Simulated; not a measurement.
# Saddle-point search of CH₅BOS

CH₅BOS, computed with RKS PBE0-D4/def2-SVP.

Figures and captions count atoms from 1; the log counts them from 0 in places.

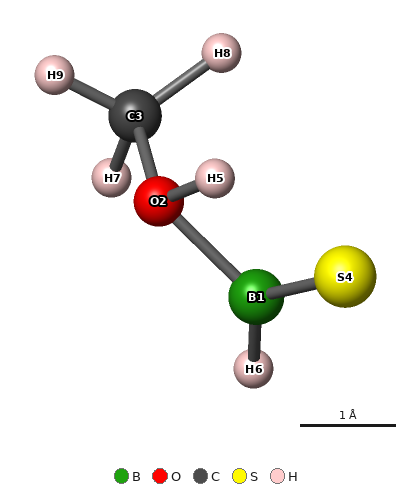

**Figure 1.** The structure as given in the input (ball-and-stick view, seen at a tilt; atoms are numbered from 1 in the order of the input). Bond lengths as drawn: B–H 1.25 Å, B–O 1.44 Å, B–S 1.71 Å, C–H 0.98 to 1.14 Å, C–O 1.48 Å and H–O 1.08 Å.

Results in brief

| quantity | value |
| --- | --- |
| outcome | converged |
| total energy | −14662.7252 eV |
| mean-field energy | −14662.5975 eV |
| dispersion energy | −0.1277 eV |
| largest force (length of the vector) at the end | 0.004 eV/Å |
| dipole moment | 4.82 D |
| hardware | 4 threads of Arm Neoverse V1, 23 GiB of memory available, shared host |
| wall time | 60 s (CPU time 3.6 min) |
| peak memory | 0.42 GiB |

The program could not tell the order of the saddle point.

Input file
```yaml
crystal:
  periodic: [false, false, false]
  atoms:
    - {symbol: B, position_ang: [-1.036352, -0.678885, 0.523802]}
    - {symbol: O, position_ang: [-0.459056, 0.359389, -0.294219]}
    - {symbol: C, position_ang: [0.994972, 0.319026, -0.562556]}
    - {symbol: S, position_ang: [-1.941964, 0.194252, 1.681738]}
    - {symbol: H, position_ang: [-0.943668, 0.973434, 0.449857]}
    - {symbol: H, position_ang: [-0.806221, -1.865885, 0.225321]}
    - {symbol: H, position_ang: [1.227791, -0.687478, -1.043860]}
    - {symbol: H, position_ang: [1.568637, 0.483391, 0.406725]}
    - {symbol: H, position_ang: [1.089359, 0.984326, -1.281691]}
basis:
  gaussian: {orbitals: def2-SVP}
hamiltonian: {xc: pbe0, dispersion: d4}
saddle:
  f_tol: 0.05
  max_steps: 40
  mode_guess:
    - [-0.1851, -0.0594, 0.2131]
    - [-0.0816, 0.1160, 0.1033]
    - [-0.0210, 0.0700, 0.0479]
    - [-0.1880, -0.2688, 0.2065]
    - [0.5835, 0.0336, -0.6006]
    - [0.0292, 0.0339, -0.0496]
    - [-0.1260, 0.0362, 0.0509]
    - [0.0023, 0.0152, 0.0260]
    - [-0.0134, 0.0234, 0.0024]
```

Command:
```bash
dft run in.yaml --threads 4 --pin off --events-out ev --progress --plain --max-ram 9574MiB
```

The program's output
```
Functional definition: PBE0
  name "PBE0"
  cite "Adamo & Barone, J. Chem. Phys. 110, 6158 (1999) doi:10.1063/1.478522"
  cite "Perdew, Burke & Ernzerhof, Phys. Rev. Lett. 77, 3865 (1996) doi:10.1103/PhysRevLett.77.3865"
  parent pbe
  parameter a = 0.25
  parameter kappa = 0.804
  parameter beta = 0.06672455060314922
  exchange = (1 - a)*pbe_x(kappa = kappa, mu = beta*pi^2/3) + a*exact_x
  correlation = pbe_c(beta = beta)
920 factors; integrals over basis functions are off by at most 3.4e-4 eV
mean field evaluation 1: about -14659.6376 eV, gradient 3.2e1 eV
mean field evaluation 2: about -14659.5319 eV, gradient 3.5e1 eV
mean field evaluation 4: about -14661.9862 eV, gradient 1.4e0 eV
mean field evaluation 8: about -14662.0388 eV, gradient 2.7e-2 eV
mean field evaluation 16: about -14662.0389 eV, gradient 1.4e-5 eV
mean field -14662.03885056 eV, -538.8199894713 hartree, gradient 1.4e-5 eV, S^2 0.000000; 0 other end points of the search recorded, 0 dependent functions left out
the calculation of the forces begins
reference -14662.03887391 eV, -538.8199903294 hartree; 20, 20 occupied and 65, 65 virtual orbitals, 920 factors
these checks for a lower state are left out or cut short: stability, starts, cluster_reference, orbital_swaps, neighbouring_geometries, increment
920 factors; integrals over basis functions are off by at most 3.4e-4 eV
mean field -14662.03865656 eV, -538.8199823418 hartree, gradient 2.0e-6 eV, S^2 0.000000; 0 other end points of the search recorded, 0 dependent functions left out
[... from here on the field's lines of each further geometry are left out, up to the last ...]
saddle step   1: F+E_penalty+E_count = -14662.16821878 eV  max|allowed force component| = 4.311e0 eV/Å  curvature = -1.8677 eV/Å²  mode residual = 2.36e0 eV/Å²  Δτ_max = 0.0000 Å  (1 rotations, 3 force calls, 62 SCF iters)  cluster: 3 rotations left out, max|force component along them| = 8.359e-8 eV/Å
saddle step   2: F+E_penalty+E_count = -14662.66909035 eV  max|allowed force component| = 1.249e0 eV/Å  curvature = -6.4138 eV/Å²  mode residual = 2.99e0 eV/Å²  Δτ_max = 0.1558 Å  (1 rotations, 3 force calls, 67 SCF iters)  cluster: 3 rotations left out, max|force component along them| = 3.216e-7 eV/Å
saddle step   3: F+E_penalty+E_count = -14662.71202412 eV  max|allowed force component| = 3.894e-1 eV/Å  curvature = -7.4265 eV/Å²  mode residual = 1.20e0 eV/Å²  Δτ_max = 0.0614 Å  (1 rotations, 3 force calls, 74 SCF iters)  cluster: 3 rotations left out, max|force component along them| = 1.583e-7 eV/Å
saddle step   4: F+E_penalty+E_count = -14662.72062849 eV  max|allowed force component| = 2.719e-1 eV/Å  curvature = -7.5569 eV/Å²  mode residual = 9.77e-1 eV/Å²  Δτ_max = 0.0171 Å  (1 rotations, 3 force calls, 76 SCF iters)  cluster: 3 rotations left out, max|force component along them| = 1.717e-7 eV/Å
saddle step   5: F+E_penalty+E_count = -14662.72261254 eV  max|allowed force component| = 1.324e-1 eV/Å  curvature = -7.6491 eV/Å²  mode residual = 5.73e-1 eV/Å²  Δτ_max = 0.0049 Å  (1 rotations, 3 force calls, 69 SCF iters)  cluster: 3 rotations left out, max|force component along them| = 2.518e-7 eV/Å
saddle step   6: F+E_penalty+E_count = -14662.72375202 eV  max|allowed force component| = 3.751e-2 eV/Å  curvature = -7.7373 eV/Å²  mode residual = 4.95e-1 eV/Å²  Δτ_max = 0.0063 Å  (1 rotations, 6 force calls, 118 SCF iters)  cluster: 3 rotations left out, max|force component along them| = 1.750e-7 eV/Å
saddle step   7: F+E_penalty+E_count = -14662.72454364 eV  max|allowed force component| = 1.169e-2 eV/Å  curvature = -7.7227 eV/Å²  mode residual = 4.49e-1 eV/Å²  Δτ_max = 0.0213 Å  (1 rotations, 5 force calls, 103 SCF iters)  cluster: 3 rotations left out, max|force component along them| = 1.717e-7 eV/Å
saddle step   8: F+E_penalty+E_count = -14662.72481614 eV  max|allowed force component| = 1.895e-2 eV/Å  curvature = -7.7060 eV/Å²  mode residual = 3.21e-1 eV/Å²  Δτ_max = 0.0176 Å  (1 rotations, 7 force calls, 125 SCF iters)  cluster: 3 rotations left out, max|force component along them| = 1.524e-7 eV/Å
saddle step   9: F+E_penalty+E_count = -14662.72505369 eV  max|allowed force component| = 1.574e-2 eV/Å  curvature = -7.7125 eV/Å²  mode residual = 3.57e-1 eV/Å²  Δτ_max = 0.0190 Å  (1 rotations, 13 force calls, 220 SCF iters)  cluster: 3 rotations left out, max|force component along them| = 1.524e-7 eV/Å
saddle search: the force at step 10 is within saddle.f_tol, and the search now checks the order of the point unasked, as it does wherever a lone molecule whose rigid rotations it leaves out would converge (saddle.isolated_cluster): at most 100 rotations across the mode and 202 force calls, two more next to a line or behind a second negative curvature, two more where it reads a positive, two for each turn that reads one and six more at each negative that it reads, and up to 22 at one that stands (24 where saddle.amplitude is under 0.005 Å), over each length that the point is read over (saddle.order_check: false declines the check)
saddle search: the rotation starts from a random direction (saddle.seed = 0)
the calculation of the forces begins
reference -14662.59573971 eV, -538.8404547700 hartree; 20, 20 occupied and 65, 65 virtual orbitals, 920 factors
920 factors; integrals over basis functions are off by at most 2.9e-4 eV
mean field evaluation 544: about -14662.5975 eV, gradient 4.3e-2 eV
mean field -14662.59746121 eV, -538.8405180338 hartree, gradient 2.0e-5 eV, S^2 0.000000; 1 other end points of the search recorded, 0 dependent functions left out
the calculation of the forces begins
reference -14662.59748503 eV, -538.8405189093 hartree; 20, 20 occupied and 65, 65 virtual orbitals, 920 factors
saddle step  10: F+E_penalty+E_count = -14662.72514776 eV  max|allowed force component| = 3.688e-3 eV/Å  curvature = -7.9524 eV/Å² (error put at 0.0088; -7.9609 at half of saddle.amplitude)  mode residual = 2.49e-1 eV/Å²  Δτ_max = 0.0175 Å  (1 rotations, 37 force calls, 564 SCF iters)  order check (unasked): unresolved, curvature across the mode = +0.1034 eV/Å² (29 force calls)  cluster: 3 rotations left out, max|force component along them| = 1.528e-7 eV/Å
```

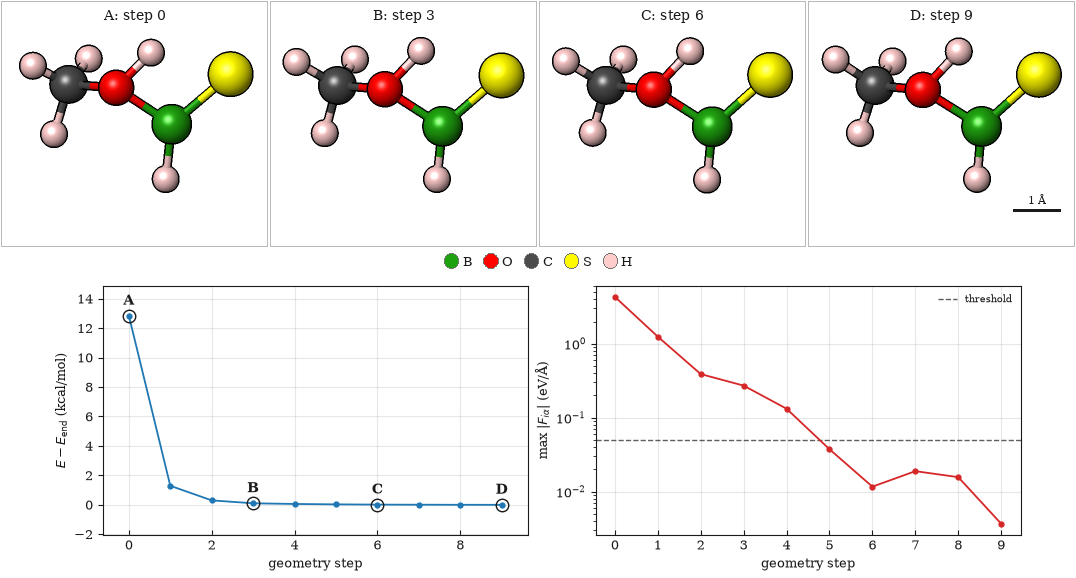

**Figure 2.** Frames of the saddle-point search (ball-and-stick view, seen at a tilt) above the curves, on which the letters mark them (the first geometry is step 0 here and step 1 in the log).

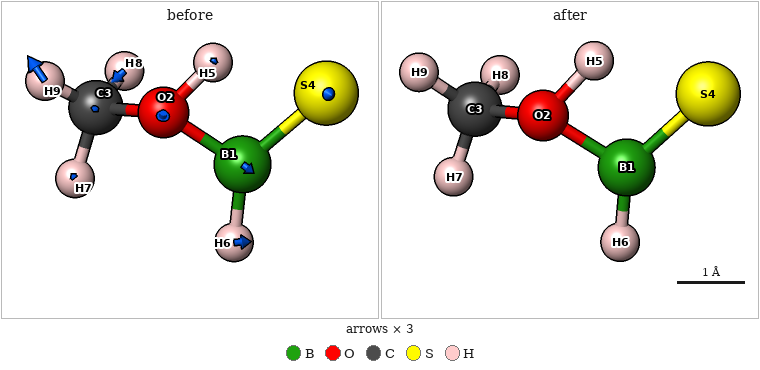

**Figure 3.** Before (left) and after (right) the saddle-point search, at one scale (ball-and-stick view, seen at a tilt). The blue arrows give the displacements, magnified 3 times. The largest move after the best rigid fit is that of H9, 0.16 Å. By element the largest moves are H 0.16 Å, O 0.08 Å, B 0.08 Å, S 0.08 Å, C 0.03 Å. Among the contacts that change: C3–H9 0.984 → 1.097 Å, O2–H5 1.080 → 1.158 Å, O2–C3 1.479 → 1.426 Å, B1–O2 1.442 → 1.490 Å. Among the angles that change: H8–C3–H9 118.4° → 110.1°, O2–C3–H9 102.0° → 108.3°, B1–O2–C3 118.5° → 124.6°. The energy falls by 12.8 kcal/mol in 9 geometry steps. The largest force component goes from 4.3 to 0.0037 eV/Å. (Atoms are counted from 1 in the order of the input.)

```
saddle search: converged; its order check could not tell the order of the point: after 25 rotations it read +0.103 eV/Å² across the mode with a residual of 9.92e-2 eV/Å², and holds the second-lowest curvature to +0.103 eV/Å² at the most. That shows no second curvature under the negative of saddle.curvature_tol, and does not show that there is none
Total energy: -14662.72517158 eV, -538.8452113036 hartree
Atom 0 at    -1.084503    -0.732980     0.553417 Å, force     0.000443     0.000771    -0.000744 eV/Å
Atom 1 at    -0.407203     0.298866    -0.281808 Å, force    -0.000123    -0.000858     0.001016 eV/Å
Atom 2 at     0.984976     0.303934    -0.590048 Å, force     0.001172    -0.000233    -0.001472 eV/Å
Atom 3 at    -2.018230     0.197652     1.665945 Å, force     0.000311     0.000028    -0.000605 eV/Å
Atom 4 at    -0.940944     0.992112     0.477444 Å, force     0.000435    -0.000907    -0.000117 eV/Å
Atom 5 at    -0.843016    -1.885477     0.309489 Å, force     0.000043     0.000985     0.000278 eV/Å
Atom 6 at     1.241276    -0.657501    -1.054575 Å, force    -0.000434     0.003688     0.001550 eV/Å
Atom 7 at     1.582473     0.445805     0.323558 Å, force    -0.001313    -0.000564    -0.002524 eV/Å
Atom 8 at     1.178668     1.119160    -1.298305 Å, force    -0.000535    -0.002909     0.002618 eV/Å
Dipole moment:     0.824645     0.116116    -0.558994 e Å
```

Trajectory as extended XYZ (Å, eV, eV/Å), 10 frames, from step=1 to step=10
```
9
Properties=species:S:1:pos:R:3:forces:R:3 step=1 energy=-14662.16822
B    -1.0364   -0.6789    0.5238   -0.5472  -2.0140   0.1850
O    -0.4591    0.3594   -0.2942    2.1358  -0.5978  -1.5195
C     0.9950    0.3190   -0.5626   -1.1714  -4.3111   3.6534
S    -1.9420    0.1943    1.6817   -0.6147  -0.0884   0.8583
H    -0.9437    0.9734    0.4499   -0.0807   1.2013   0.4455
H    -0.8062   -1.8659    0.2253   -0.0749   0.8958   0.2285
H     1.2278   -0.6875   -1.0439   -0.3073   0.9478   0.9196
H     1.5686    0.4834    0.4067   -0.5456  -0.0644  -1.2339
H     1.0894    0.9843   -1.2817    1.2061   4.0309  -3.5369
9
Properties=species:S:1:pos:R:3:forces:R:3 step=2 energy=-14662.66909
B    -1.0806   -0.7155    0.5356   -0.0442  -0.8254   0.0722
O    -0.4320    0.3029   -0.2904    0.8076   0.8890  -0.4388
C     0.9860    0.3205   -0.6017   -0.8188  -1.2495   0.8586
S    -1.9799    0.1695    1.6997   -0.1627   0.0878   0.1932
H    -0.9315    0.9829    0.4809    0.0287   0.1366  -0.0682
H    -0.8382   -1.8626    0.2427   -0.0650   0.0645   0.0978
H     1.2092   -0.6995   -0.9543    0.1843   0.3040  -0.2665
H     1.5639    0.4918    0.3100    0.0674   0.1225   0.2691
H     1.1966    1.0915   -1.3175    0.0027   0.4705  -0.7172
9
Properties=species:S:1:pos:R:3:forces:R:3 step=3 energy=-14662.71202
B    -1.0777   -0.7166    0.5317   -0.0881  -0.2859   0.0690
O    -0.4232    0.3281   -0.2819    0.3894  -0.1623  -0.3640
C     0.9833    0.2958   -0.5869   -0.3344   0.2403  -0.0218
S    -1.9844    0.1646    1.6985   -0.0932   0.1103   0.0656
H    -0.9462    1.0028    0.4920    0.0594   0.0590   0.0907
H    -0.8434   -1.8637    0.2530    0.0078   0.0172  -0.0060
H     1.2531   -0.6877   -0.9955   -0.1592  -0.0058   0.0405
H     1.5502    0.4860    0.3309    0.1782   0.0335   0.0789
H     1.1816    1.0725   -1.3366    0.0402  -0.0063   0.0471
9
Properties=species:S:1:pos:R:3:forces:R:3 step=4 energy=-14662.72063
B    -1.0812   -0.7225    0.5313   -0.0757  -0.2063   0.0774
O    -0.4219    0.3191   -0.2882    0.2719   0.0975  -0.1417
C     0.9814    0.3019   -0.5841   -0.2270   0.1089  -0.0979
S    -1.9865    0.1668    1.6948   -0.0465   0.0829   0.0407
H    -0.9344    0.9995    0.4932    0.0217  -0.0238  -0.0035
H    -0.8466   -1.8690    0.2558    0.0032  -0.0146  -0.0113
H     1.2371   -0.6847   -0.9905   -0.0083  -0.0153   0.0060
H     1.5593    0.4938    0.3285    0.0778   0.0038   0.0786
H     1.1862    1.0766   -1.3358   -0.0172  -0.0331   0.0517
9
Properties=species:S:1:pos:R:3:forces:R:3 step=5 energy=-14662.72261
B    -1.0833   -0.7257    0.5318   -0.0549  -0.1271   0.0654
O    -0.4191    0.3168   -0.2899    0.1324   0.1119  -0.0356
C     0.9802    0.3047   -0.5840   -0.0949   0.0586  -0.0794
S    -1.9881    0.1698    1.6927   -0.0165   0.0566   0.0102
H    -0.9311    0.9967    0.4947    0.0098  -0.0320  -0.0223
H    -0.8493   -1.8722    0.2575    0.0010  -0.0195  -0.0129
H     1.2343   -0.6827   -0.9893    0.0266  -0.0110  -0.0106
H     1.5640    0.4953    0.3278    0.0212  -0.0009   0.0342
H     1.1860    1.0789   -1.3361   -0.0248  -0.0365   0.0511
9
Properties=species:S:1:pos:R:3:forces:R:3 step=6 energy=-14662.72375
B    -1.0861   -0.7292    0.5338   -0.0160  -0.0340   0.0305
O    -0.4153    0.3154   -0.2889   -0.0064   0.0369   0.0197
C     0.9794    0.3065   -0.5856    0.0375   0.0072  -0.0056
S    -1.9904    0.1752    1.6904    0.0043   0.0211  -0.0175
H    -0.9311    0.9931    0.4972    0.0051  -0.0104  -0.0125
H    -0.8534   -1.8762    0.2590   -0.0048  -0.0102  -0.0059
H     1.2375   -0.6805   -0.9911    0.0178   0.0040  -0.0176
H     1.5679    0.4960    0.3257   -0.0134  -0.0037  -0.0086
H     1.1850    1.0814   -1.3354   -0.0241  -0.0110   0.0175
9
Properties=species:S:1:pos:R:3:forces:R:3 step=7 energy=-14662.72454
B    -1.0898   -0.7343    0.5401    0.0048   0.0099   0.0007
O    -0.4094    0.3061   -0.2835    0.0063  -0.0070   0.0082
C     0.9842    0.3069   -0.5866   -0.0064   0.0041  -0.0117
S    -1.9969    0.1854    1.6835   -0.0043  -0.0025  -0.0032
H    -0.9294    0.9893    0.4954   -0.0014  -0.0018  -0.0036
H    -0.8671   -1.8844    0.2687    0.0029   0.0026   0.0033
H     1.2501   -0.6724   -1.0063   -0.0020   0.0034   0.0010
H     1.5752    0.4938    0.3230   -0.0003  -0.0097   0.0005
H     1.1765    1.0912   -1.3293    0.0004   0.0010   0.0046
9
Properties=species:S:1:pos:R:3:forces:R:3 step=8 energy=-14662.72482
B    -1.0868   -0.7321    0.5437   -0.0045  -0.0120   0.0084
O    -0.4085    0.3066   -0.2811   -0.0076  -0.0190  -0.0151
C     0.9839    0.3052   -0.5878    0.0091   0.0172   0.0023
S    -2.0057    0.1869    1.6776   -0.0055   0.0078  -0.0012
H    -0.9343    0.9920    0.4904    0.0033   0.0029   0.0051
H    -0.8547   -1.8824    0.2809    0.0010   0.0003   0.0001
H     1.2453   -0.6692   -1.0214   -0.0105  -0.0006   0.0027
H     1.5769    0.4764    0.3238    0.0090  -0.0014  -0.0111
H     1.1773    1.0982   -1.3209    0.0056   0.0047   0.0089
9
Properties=species:S:1:pos:R:3:forces:R:3 step=9 energy=-14662.72505
B    -1.0873   -0.7341    0.5498    0.0078   0.0085  -0.0033
O    -0.4061    0.3002   -0.2802   -0.0157   0.0007   0.0014
C     0.9856    0.3054   -0.5894    0.0058  -0.0046   0.0044
S    -2.0132    0.1942    1.6710    0.0008  -0.0039  -0.0047
H    -0.9364    0.9904    0.4844    0.0014   0.0020  -0.0008
H    -0.8535   -1.8860    0.2960    0.0015  -0.0005   0.0025
H     1.2456   -0.6621   -1.0391   -0.0010   0.0035   0.0014
H     1.5818    0.4633    0.3224    0.0025  -0.0041  -0.0047
H     1.1771    1.1105   -1.3098   -0.0032  -0.0016   0.0036
9
Properties=species:S:1:pos:R:3:forces:R:3 step=10 energy=-14662.72515
B    -1.0845   -0.7330    0.5534    0.0004   0.0008  -0.0007
O    -0.4072    0.2989   -0.2818   -0.0001  -0.0009   0.0010
C     0.9850    0.3039   -0.5900    0.0012  -0.0002  -0.0015
S    -2.0182    0.1977    1.6659    0.0003   0.0000  -0.0006
H    -0.9409    0.9921    0.4774    0.0004  -0.0009  -0.0001
H    -0.8430   -1.8855    0.3095    0.0000   0.0010   0.0003
H     1.2413   -0.6575   -1.0546   -0.0004   0.0037   0.0015
H     1.5825    0.4458    0.3236   -0.0013  -0.0006  -0.0025
H     1.1787    1.1192   -1.2983   -0.0005  -0.0029   0.0026
```

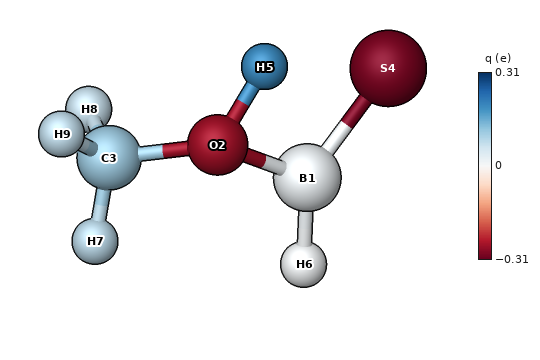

**Figure 4.** Mulliken charges, as the colour of each atom (ball-and-stick view, seen at a tilt; atoms are numbered from 1 in the order of the input). By element: B +0.02, O −0.26, C +0.11, S −0.29 and H +0.01 to +0.20 e.
